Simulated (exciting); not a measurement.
# Cl L₂,₃-edge absorption of PbClF (Matlockite), all-electron BSE

Wanted: the near-edge spectrum and the bound core excitons at the Cl L₂,₃ edge of PbClF (Matlockite).

Main program and level: exciting sodium; X-ray absorption, core-level Bethe-Salpeter equation, exchange and statically screened direct term, Tamm-Dancoff, all-electron LAPW+lo LDA.

### Step 1. The starting structure

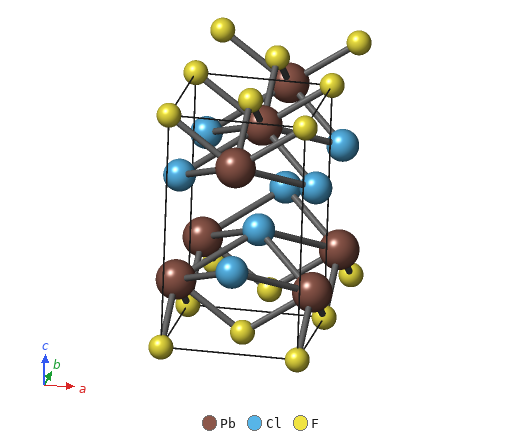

The starting structure, seen slightly off an axis (lead brown, chlorine blue, fluorine yellow). 1×2×1 cells are drawn. Some periodic images of atoms are drawn too.

As a file:

```cif
data_structure
_symmetry_space_group_name_H-M 'P4/nmm:1'
_symmetry_Int_Tables_number 129
_cell_length_a 4.1060
_cell_length_b 4.1060
_cell_length_c 7.2300
_cell_angle_alpha 90.000
_cell_angle_beta 90.000
_cell_angle_gamma 90.000
_cell_volume 121.89
loop_
_atom_site_label
_atom_site_type_symbol
_atom_site_symmetry_multiplicity
_atom_site_Wyckoff_symbol
_atom_site_fract_x
_atom_site_fract_y
_atom_site_fract_z
_atom_site_occupancy
Pb1 Pb 2 c 0.50000 0.00000 0.80000 1
Cl1 Cl 2 c 0.50000 0.00000 0.35000 1
F1 F 2 a 0.50000 0.50000 0.00000 1
```

Differences between curves are given as r.m.s. difference over r.m.s. height.

### Step 2. Ground state

The species files are the program's own, with muffin-tin radii set in the input.

Input file input.xml:

```
<input>
  <title>PbClF</title>
  <structure speciespath="." autormt="false" epslat="1.0e-5">
    <crystal>
      <basevect>7.7592154663 0.0000000000 0.0000000000</basevect>
      <basevect>0.0000000000 7.7592154663 0.0000000000</basevect>
      <basevect>0.0000000000 0.0000000000 13.6627198785</basevect>
    </crystal>
    <species speciesfile="Pb.xml" rmt="2.300">
      <atom coord="0.5000000000 0.0000000000 0.8000000000"/>
      <atom coord="0.0000000000 0.5000000000 0.2000000000"/>
    </species>
    <species speciesfile="Cl.xml" rmt="2.300">
      <atom coord="0.5000000000 0.0000000000 0.3500000000"/>
      <atom coord="0.0000000000 0.5000000000 0.6500000000"/>
    </species>
    <species speciesfile="F.xml" rmt="2.300">
      <atom coord="0.5000000000 0.5000000000 0.0000000000"/>
      <atom coord="0.0000000000 0.0000000000 0.0000000000"/>
    </species>
  </structure>
  <groundstate do="fromscratch" xctype="LDA_PW" ngridk="4 4 2" rgkmax="7" gmaxvr="14" nempty="8" swidth="0.001" maxscl="100" epsengy="1e-5"/>
</input>
```

Run with:

```sh
$ OMP_NUM_THREADS=1 mpirun -n 4 exciting
```

Numbers of over 12 decimals in the logs are rounded to 6 here.

What it wrote:

```text
EXCITING SODIUM started
********************************************************************************
* Ground-state run starting from atomic densities                              *
********************************************************************************
+ Starting initialization                                                      +
[... lattice and species ...]
 Spin treatment                             :    spin-unpolarised
 Number of Bravais lattice symmetries       :      16
[...]
valence-band maximum at    7      0.0000  0.0000  0.5000
     conduction-band minimum at    7      0.0000  0.0000  0.5000
+ Self-consistent loop stopped                                                 +
 STATE.OUT is written
********************************************************************************
* Groundstate module stopped                                                   *
********************************************************************************
 Total time spent (seconds)                 :        63.72
| EXCITING SODIUM stopped                                                      =
[key lines of the parts left out:]
Total energy                               :    -42954.10133627
Fermi energy                               :         0.11920164
```

It took 66 s on 4 MPI ranks of Intel Xeon at 2.70GHz, shared host.

The mesh shows a gap of 3.09 eV. Core levels (Dirac, from the valence top):

| atom | level | energy (eV) |
| --- | --- | --- |
| Cl | 1s1/2 | -2733.1 |
| Cl | 2s1/2 | -243.1 |
| Cl | 2p1/2 | -184.2 |
| Cl | 2p3/2 | -182.5 |

### Step 3. A richer basis for the empty states

Each species file gets more local orbitals, built from u and its energy derivative at 0.15 Ha and u at 0.9 Ha.

input.xml is that of step 2.

Input file SPECIES.xml, added lines:

```
<lo l="L">  <!-- L = 0, 1, 2, and 3 from Cs on -->
  <wf matchingOrder="0" trialEnergy="0.1500" searchE="false"/>
  <wf matchingOrder="1" trialEnergy="0.1500" searchE="false"/>
  <wf matchingOrder="0" trialEnergy="0.9000" searchE="false"/>
</lo>
```

Run with:

```sh
$ OMP_NUM_THREADS=1 mpirun -n 4 exciting
```

What it wrote:

```text
EXCITING SODIUM started
********************************************************************************
* Ground-state run starting from atomic densities                              *
********************************************************************************
+ Starting initialization                                                      +
[... lattice and species ...]
 Spin treatment                             :    spin-unpolarised
 Number of Bravais lattice symmetries       :      16
[...]
valence-band maximum at    7      0.0000  0.0000  0.5000
     conduction-band minimum at    7      0.0000  0.0000  0.5000
+ Self-consistent loop stopped                                                 +
 STATE.OUT is written
********************************************************************************
* Groundstate module stopped                                                   *
********************************************************************************
 Total time spent (seconds)                 :        81.16
| EXCITING SODIUM stopped                                                      =
[key lines of the parts left out:]
Total energy                               :    -42954.10371887
Fermi energy                               :         0.11974036
```

Wall time 82 s (4 MPI ranks).

Against the first ground state the total energy moves by -11 meV an atom and the gap by -0.01 eV.

### Step 4. Screening, kernels and BSE for Cl atom 3

The absorber has 4 Pb at 3.10 Å, 1 Pb at 3.25 Å and 4 F at 3.26 Å (9-fold, site symmetry 4mm).

Changes to input.xml since step 3:

```diff
@@ -21,3 +21,19 @@
   </structure>
-  <groundstate do="fromscratch" xctype="LDA_PW" ngridk="4 4 2" rgkmax="7" gmaxvr="14" nempty="8" swidth="0.001" maxscl="100" epsengy="1e-5"/>
+  <groundstate do="skip" xctype="LDA_PW" ngridk="4 4 2" rgkmax="7" gmaxvr="14" nempty="8" swidth="0.001" maxscl="100" epsengy="1e-5"/>
+  <xs xstype="BSE" ngridk="3 3 2" ngridq="3 3 2" vkloff="0.097 0.273 0.493" rgkmax="7" nempty="45" gqmax="3" lmaxapwwf="5" lmaxemat="3" broad="0.01654" tevout="true">
+    <energywindow intv="6.375 8.054" points="456"/>
+    <screening screentype="full" nempty="74"/>
+    <BSE xas="true" xasspecies="2" xasatom="1" xasedge="L23" bsetype="singlet" nstlxas="1 41"/>
+    <qpointset>
+      <qpoint>0 0 0</qpoint>
+    </qpointset>
+    <plan>
+      <doonly task="xsgeneigvec"/>
+      <doonly task="writepmatxs"/>
+      <doonly task="scrgeneigvec"/>
+      <doonly task="scrwritepmat"/>
+      <doonly task="screen"/>
+      <doonly task="scrcoulint"/>
+    </plan>
+  </xs>
 </input>
```

Input file input.xml for the exchange start (cutoff and plan only):

```
  gqmax="2.5"
  <plan>
    <doonly task="exccoulint"/>
  </plan>
```

Input file input.xml for the last start (plan only):

```
  <plan>
    <doonly task="bse"/>
  </plan>
```

Run with:

```sh
$ OMP_NUM_THREADS=1 mpirun -n 4 exciting
$ OMP_NUM_THREADS=1 mpirun -n 4 exciting
$ OMP_NUM_THREADS=4 exciting
```

What it wrote:

```text
| EXCITING SODIUM started for task xsgeneigvec ( 301)                          =
One-shot GS runs for BSE calculations
One-shot GS runs for k+qmt/2 grids
Info(xsgeneigvec): Generating eigenvectors for Q-point      1
Info(xsgeneigvec): Generation of eigenvectors finished
| EXCITING SODIUM started for task writepmatxs ( 320)                          =
Info(writepmatxs): Momentum matrix elements finished
| EXCITING SODIUM started for task scrgeneigvec ( 401)                         =
One-shot GS runs for BSE calculations
One-shot GS runs for k+qmt/2 grids
[...]
Info(setup_bse_block): Setting up RR part of hamiltonian
Info(setup_bse_block): Singlet spin state
Info(bse): Diagonalizing RR Hamiltonian (TDA)
Info(bse): Invoking Lapack routine ZHEEVR
      4428 eigen solutions found in the interval:
         i1=       1 i2=    4428
Info(bse): Writing excition energies and oscillator strengths to text file.
Info(makespectrum_dist): Making spectrum using formula for coupling with time reversed AR basis.
Info(makespectrum_dist): Using formalism for vanishing momentum transfer.
Info(writederived): Writing quantities derived from the macroscopic dielectric function.
Info(bselauncher): Spectrum finished for iqmt=  1
Info(bselauncher): All done for BSE type singlet
```

Run time: 31 min. Hardware: 4 MPI ranks.

Wall time by task: xsgeneigvec 13 s, writepmatxs 14 s, scrgeneigvec 7.2 s, scrwritepmat 14 s, screen 2.4 min, scrcoulint 3.1 min, exccoulint 23 min, bse 1.8 min.

The Cl L₂,₃ spectrum of Cl atom 3 (energy from the Kohn–Sham onset, core level to the lowest empty state found on the meshes used, 185.46 eV; the ground-state mesh sets it, and the shifted mesh has its lowest transition 0.59 eV above it; Im ε scaled to the maximum of the singlet run; cut below the end of the band set):

| E (eV) | isotropic | ε ⊥ c | ε ∥ c |
| --- | --- | --- | --- |
| -2.0 | 0.02 | 0.02 | 0.03 |
| -1.0 | 0.05 | 0.04 | 0.06 |
| 0.0 | 0.16 | 0.15 | 0.18 |
| 1.0 | 0.15 | 0.15 | 0.15 |
| 2.0 | 0.17 | 0.18 | 0.16 |
| 3.0 | 0.15 | 0.16 | 0.12 |
| 4.0 | 0.21 | 0.23 | 0.18 |
| 5.0 | 0.53 | 0.49 | 0.60 |
| 6.0 | 0.59 | 0.57 | 0.62 |
| 7.0 | 0.87 | 0.87 | 0.88 |
| 8.0 | 0.81 | 0.85 | 0.72 |
| 9.0 | 0.93 | 0.96 | 0.87 |
| 10.0 | 0.87 | 0.89 | 0.83 |
| 11.0 | 0.87 | 0.84 | 0.93 |
| 12.0 | 0.90 | 0.85 | 0.98 |
| 13.0 | 0.89 | 0.89 | 0.89 |
| 14.0 | 0.92 | 0.92 | 0.94 |
| 15.0 | 0.79 | 0.78 | 0.80 |
| 16.0 | 0.68 | 0.66 | 0.72 |
| 17.0 | 0.64 | 0.63 | 0.67 |
| 18.0 | 0.64 | 0.61 | 0.70 |

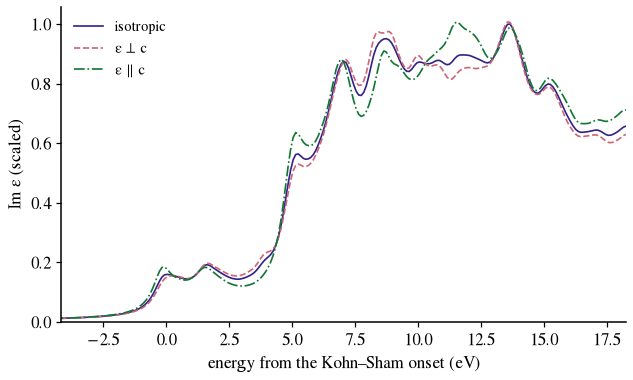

The Cl L₂,₃ edge of Cl atom 3.

Maxima (height): 5.2 eV (0.56), 7.0 eV (0.88), 8.8 eV (0.95), 10.9 eV (0.88), 11.8 eV (0.90), 13.7 eV (1.00) and 15.2 eV (0.80); 2 lower ones aren't listed.

The Hamiltonian has 4428 rows. The lowest groups of eigenvalues and the brightest ones, on the scale above (the program counts from the shifted mesh's onset, 0.59 eV higher). Core spinors bring spin-forbidden partners, so dark means forbidden by spin or by symmetry, and the shifted mesh splits states that symmetry would keep together:

| energy (eV) | states within 10 meV | relative strength |
| --- | --- | --- |
| -0.166 | 4 | 0.45 |
| -0.059 | 4 | 0.15 |
| 0.005 | 4 | 0.030 |
| 0.230 | 4 | 0.094 |
| 0.270 | 4 | 0.044 |
| 0.317 | 4 | 0.046 |
| 5.172 | 3 | 1.00 |
| 6.494 | 6 | 0.58 |
| 7.018 | 6 | 0.63 |
| 7.222 | 4 | 0.59 |
| 8.309 | 4 | 0.82 |
| 8.916 | 6 | 0.51 |
| 8.987 | 8 | 0.56 |

### Step 5. Independent particles

Changes to input.xml since step 4:

```diff
@@ -25,3 +25,3 @@
     <screening screentype="full" nempty="74"/>
-    <BSE xas="true" xasspecies="2" xasatom="1" xasedge="L23" bsetype="singlet" nstlxas="1 41"/>
+    <BSE xas="true" xasspecies="2" xasatom="1" xasedge="L23" bsetype="IP" nstlxas="1 41"/>
     <qpointset>
@@ -30,8 +30,3 @@
     <plan>
-      <doonly task="xsgeneigvec"/>
-      <doonly task="writepmatxs"/>
-      <doonly task="scrgeneigvec"/>
-      <doonly task="scrwritepmat"/>
-      <doonly task="screen"/>
-      <doonly task="scrcoulint"/>
+      <doonly task="bse"/>
     </plan>
```

Run with:

```sh
$ OMP_NUM_THREADS=4 exciting
```

What it wrote:

```text
| EXCITING SODIUM started for task bse ( 445)                                  =
Info(bselauncher): Init time:    1.854684
Info(bselauncher): Setting up and diagonalizing BSE Hamiltonian.
Info(bselauncher): Using momentum transfer vectors from list :   1 to  1
Info(bselauncher): Distributing qmt-points over   1 processes.
Info(bselauncher): BSE type: IP
Info(bselauncher): Momentum transfer list index: iqmt=  1
Info(bselauncher): Momentum transfer: vqmtl=   0.000   0.000   0.000
Info(bse): Inspecting occupations...
Info(setranges_modxs): Number of non-reduced k-points:       18
[...]
highest unoccupied state:  69
  Opening gap with a scissor of:      0.000/H      0.000/eV
Info(select_transitions): Number of participating transitions:    4428
Info(bse): Selecting transitions...
Info(bse):bsegap (eV):   186.052307
Info(bse): IP requested, nothing much to do
Info(bse): Writing excition energies and oscillator strengths to text file.
Info(makespectrum_dist): Making spectrum using formula for coupling with time reversed AR basis.
Info(makespectrum_dist): Using formalism for vanishing momentum transfer.
Info(writederived): Writing quantities derived from the macroscopic dielectric function.
Info(bselauncher): Spectrum finished for iqmt=  1
Info(bselauncher): All done for BSE type IP
```

Wall time 3 s (4 threads).

Maxima (height): 8.2 eV (0.49), 10.1 eV (0.65), 12.9 eV (0.85), 14.8 eV (1.06) and 16.5 eV (1.01). The spectrum differs from the singlet run by 42 % r.m.s. Moving the earlier curve by +3.2 eV leaves 16 %. The highest maximum lies at 14.8 eV (1.06), against 13.7 eV (1.00).

### Step 6. Exchange alone

Changes to input.xml since step 5:

```diff
@@ -25,3 +25,3 @@
     <screening screentype="full" nempty="74"/>
-    <BSE xas="true" xasspecies="2" xasatom="1" xasedge="L23" bsetype="IP" nstlxas="1 41"/>
+    <BSE xas="true" xasspecies="2" xasatom="1" xasedge="L23" bsetype="RPA" nstlxas="1 41"/>
     <qpointset>
```

Run with:

```sh
$ OMP_NUM_THREADS=4 exciting
```

What it wrote:

```text
| EXCITING SODIUM started for task bse ( 445)                                  =
Info(bselauncher): Init time:    1.648279
Info(bselauncher): Setting up and diagonalizing BSE Hamiltonian.
Info(bselauncher): Using momentum transfer vectors from list :   1 to  1
Info(bselauncher): Distributing qmt-points over   1 processes.
Info(bselauncher): BSE type: RPA
Info(bselauncher): Momentum transfer list index: iqmt=  1
Info(bselauncher): Momentum transfer: vqmtl=   0.000   0.000   0.000
Info(bse): Inspecting occupations...
Info(setranges_modxs): Number of non-reduced k-points:       18
[...]
Info(setup_bse_block): Setting up RR part of hamiltonian
Info(setup_bse_block): Using RPA approximation
Info(bse): Diagonalizing RR Hamiltonian (TDA)
Info(bse): Invoking Lapack routine ZHEEVR
      4428 eigen solutions found in the interval:
         i1=       1 i2=    4428
Info(bse): Writing excition energies and oscillator strengths to text file.
Info(makespectrum_dist): Making spectrum using formula for coupling with time reversed AR basis.
Info(makespectrum_dist): Using formalism for vanishing momentum transfer.
Info(writederived): Writing quantities derived from the macroscopic dielectric function.
Info(bselauncher): Spectrum finished for iqmt=  1
Info(bselauncher): All done for BSE type RPA
```

Wall time 1.9 min (4 threads).

Maxima (height): 8.2 eV (0.46), 10.1 eV (0.61), 13.0 eV (0.81), 14.9 eV (1.04) and 16.6 eV (1.01). Against the independent-particle run the r.m.s. difference is 4 %.

### Step 7. Another input

In this try the input is made faulty on purpose, to show what that does.

Changes to input.xml since step 6:

```diff
@@ -22,6 +22,6 @@
   <groundstate do="skip" xctype="LDA_PW" ngridk="4 4 2" rgkmax="7" gmaxvr="14" nempty="8" swidth="0.001" maxscl="100" epsengy="1e-5"/>
-  <xs xstype="BSE" ngridk="3 3 2" ngridq="3 3 2" vkloff="0.097 0.273 0.493" rgkmax="7" nempty="45" gqmax="3" lmaxapwwf="5" lmaxemat="3" broad="0.01654" tevout="true">
+  <xs xstype="BSE" ngridk="2 2 1" ngridq="2 2 1" vkloff="0 0 0" rgkmax="7" nempty="45" gqmax="3" lmaxapwwf="5" lmaxemat="3" broad="0.01654" tevout="true">
     <energywindow intv="6.375 8.054" points="456"/>
     <screening screentype="full" nempty="74"/>
-    <BSE xas="true" xasspecies="2" xasatom="1" xasedge="L23" bsetype="RPA" nstlxas="1 41"/>
+    <BSE xas="true" xasspecies="2" xasatom="1" xasedge="L23" bsetype="singlet" nstlxas="1 41"/>
     <qpointset>
@@ -30,3 +30,8 @@
     <plan>
-      <doonly task="bse"/>
+      <doonly task="xsgeneigvec"/>
+      <doonly task="writepmatxs"/>
+      <doonly task="scrgeneigvec"/>
+      <doonly task="scrwritepmat"/>
+      <doonly task="screen"/>
+      <doonly task="scrcoulint"/>
     </plan>
```

Input file input.xml for the exchange start (cutoff and plan only):

```
  gqmax="2.5"
  <plan>
    <doonly task="exccoulint"/>
  </plan>
```

Input file input.xml for the last start (plan only):

```
  <plan>
    <doonly task="bse"/>
  </plan>
```

Run with:

```sh
$ OMP_NUM_THREADS=1 mpirun -n 4 exciting
$ OMP_NUM_THREADS=1 mpirun -n 4 exciting
$ OMP_NUM_THREADS=4 exciting
```

What it wrote:

```text
| EXCITING SODIUM started for task xsgeneigvec ( 301)                          =
One-shot GS runs for BSE calculations
One-shot GS runs for k+qmt/2 grids
Info(xsgeneigvec): Generating eigenvectors for Q-point      1
Info(xsgeneigvec): Generation of eigenvectors finished
| EXCITING SODIUM started for task writepmatxs ( 320)                          =
Info(writepmatxs): Momentum matrix elements finished
| EXCITING SODIUM started for task scrgeneigvec ( 401)                         =
One-shot GS runs for BSE calculations
One-shot GS runs for k+qmt/2 grids
[...]
Info(setup_bse_block): Setting up RR part of hamiltonian
Info(setup_bse_block): Singlet spin state
Info(bse): Diagonalizing RR Hamiltonian (TDA)
Info(bse): Invoking Lapack routine ZHEEVR
       984 eigen solutions found in the interval:
         i1=       1 i2=     984
Info(bse): Writing excition energies and oscillator strengths to text file.
Info(makespectrum_dist): Making spectrum using formula for coupling with time reversed AR basis.
Info(makespectrum_dist): Using formalism for vanishing momentum transfer.
Info(writederived): Writing quantities derived from the macroscopic dielectric function.
Info(bselauncher): Spectrum finished for iqmt=  1
Info(bselauncher): All done for BSE type singlet
```

The job ended after 6.1 min (4 MPI ranks).

The input has a fault: a coarse mesh through the zone centre samples only symmetric points. In all it changes the k mesh from 3×3×2 to 2×2×1 and mesh offset from shifted to 0 0 0. The spectrum differs from the singlet run by 17 % r.m.s. The highest maximum lies at 9.6 eV (1.09), against 13.7 eV (1.00). The first bright state moves from -0.17 to -0.35 eV. The lowest bare transition of this run lies at 0.97 eV, against 0.59. A coarse mesh samples few band energies, and it inflates the long-range part of the attraction. Symmetric points repeat the same band energies.

| E (eV) | first run | this run |
| --- | --- | --- |
| -2.0 | 0.02 | 0.02 |
| -1.0 | 0.05 | 0.05 |
| 0.0 | 0.16 | 0.13 |
| 1.0 | 0.15 | 0.17 |
| 2.0 | 0.17 | 0.15 |
| 3.0 | 0.15 | 0.17 |
| 4.0 | 0.21 | 0.16 |
| 5.0 | 0.53 | 0.55 |
| 6.0 | 0.59 | 0.57 |
| 7.0 | 0.87 | 0.76 |
| 8.0 | 0.81 | 0.72 |
| 9.0 | 0.93 | 1.00 |
| 10.0 | 0.87 | 0.94 |
| 11.0 | 0.87 | 0.98 |
| 12.0 | 0.90 | 0.73 |
| 13.0 | 0.89 | 0.87 |
| 14.0 | 0.92 | 0.66 |
| 15.0 | 0.79 | 0.83 |
| 16.0 | 0.68 | 0.76 |
| 17.0 | 0.64 | 0.71 |
| 18.0 | 0.64 | 0.68 |

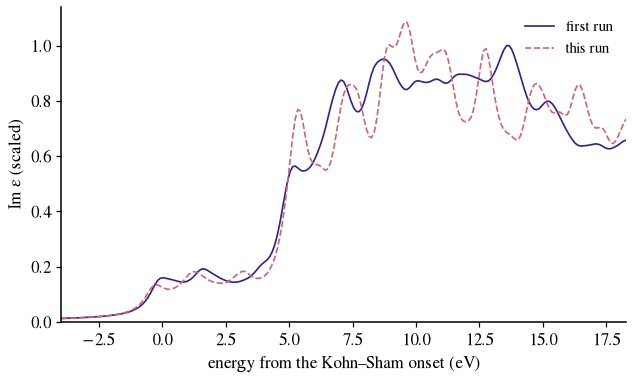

This run beside the first singlet run.

### Step 8. From independent particles to the full kernel

| level | curve passes 0.15 (eV) | highest maximum (eV) | its height |
| --- | --- | --- | --- |
| IP | 6.0 | 14.8 | 1.06 |
| RPA | 6.0 | 14.9 | 1.04 |
| singlet | -0.2 | 13.7 | 1.00 |

| E (eV) | IP | RPA | singlet |
| --- | --- | --- | --- |
| -2.0 | 0.01 | 0.01 | 0.02 |
| -1.0 | 0.01 | 0.01 | 0.05 |
| 0.0 | 0.02 | 0.02 | 0.16 |
| 1.0 | 0.07 | 0.07 | 0.15 |
| 2.0 | 0.09 | 0.09 | 0.17 |
| 3.0 | 0.12 | 0.11 | 0.15 |
| 4.0 | 0.08 | 0.08 | 0.21 |
| 5.0 | 0.09 | 0.08 | 0.53 |
| 6.0 | 0.16 | 0.15 | 0.59 |
| 7.0 | 0.24 | 0.22 | 0.87 |
| 8.0 | 0.48 | 0.44 | 0.81 |
| 9.0 | 0.45 | 0.42 | 0.93 |
| 10.0 | 0.65 | 0.60 | 0.87 |
| 11.0 | 0.66 | 0.62 | 0.87 |
| 12.0 | 0.73 | 0.69 | 0.90 |
| 13.0 | 0.84 | 0.81 | 0.89 |
| 14.0 | 0.83 | 0.79 | 0.92 |
| 15.0 | 1.04 | 1.02 | 0.79 |
| 16.0 | 0.97 | 0.96 | 0.68 |
| 17.0 | 0.95 | 0.96 | 0.64 |
| 18.0 | 0.89 | 0.91 | 0.64 |

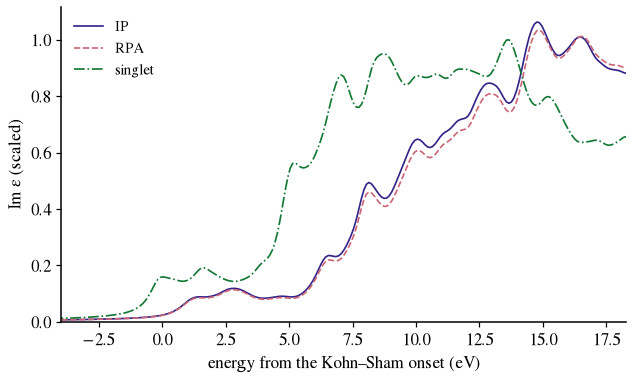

The spectrum at each level.

### Step 9. Results

| Property | Result |
| --- | --- |
| absorber and edge | Cl L₂,₃, atom 3 |
| surroundings | 4 Pb at 3.10 Å, 1 Pb at 3.25 Å and 4 F at 3.26 Å (9-fold, site symmetry 4mm) |
| first bright state | -0.17 eV from the Kohn–Sham onset, on this mesh |
| highest maximum | 13.7 eV |
| cost of the BSE run | 31 min on 4 MPI ranks of Intel Xeon at 2.70GHz, shared host; the last task ran on as many threads |

**Reading.** Is a core exciton bound? Undecided on this mesh: the first bright state (over 5 % of the brightest) lies at -0.17 eV from the Kohn–Sham onset and at -0.76 eV from the lowest bare transition of its own mesh. Exchange alone changes the independent-particle spectrum by 4 % r.m.s. A mesh of 18 points doesn't converge binding energies, and fine structure above the first lines is partly noise of the mesh. Exchange and the short-range direct term aren't converged in the kernel cutoff. The zero comes from the unshifted 4×4×2 ground-state mesh; it is exact only where the band minimum lies on that mesh. The conduction states carry no spin here, so the exchange coupling to the spinor core hole is only partly held. The Kohn–Sham onset, 185 eV, is no photon energy: the scale needs a rigid shift. Bands and screening come from semilocal DFT, whose small gap overscreens. Vibrations and energy-dependent lifetimes are left out. The structure is a published determination, not relaxed.

[Banner, clock and machine lines of the logs are left out without a mark of their own.]

[Logs are printed without paths, hosts, clocks, repeated set-up lines and the standing remarks that a program may print on its own settings, such as how far it seeks lower states.]

[Hosts, paths, dates, database ids (printed as entryN), source tags and the programs' standing remarks are cut or masked in the printed files.]
